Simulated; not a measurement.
# Atoms in GeBr₄

GeBr₄ (space group Pa3̄, No. 205), a = 11.424 Å. This is the relaxed structure, by r²SCAN.

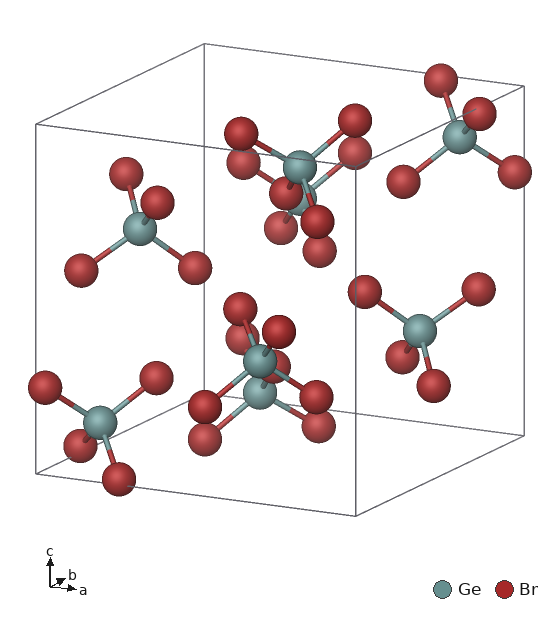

The frame is the conventional cell.

**How many Br atoms surround each Ge, and how are they arranged?** Four Br, at the corners of a regular tetrahedron, 2.28–2.29 Å away.

**And seen from Br: to which atoms is it bound?** To one Ge.

**Which formula do these two numbers give?** Each Ge has 4 bonds to Br and each Br has 1 to Ge, so there are 4/1 = 4 Br for each Ge: GeBr₄.

Whether GeBr₄ takes this structure at room conditions isn't tested here.

Run time: 2 min on 4 threads of Intel Xeon Platinum 8559C (Emerald Rapids), shared host (cell relaxation, r2SCAN, GeBr4, 40 atoms, k-mesh 3×3×3, cutoff 500 eV).
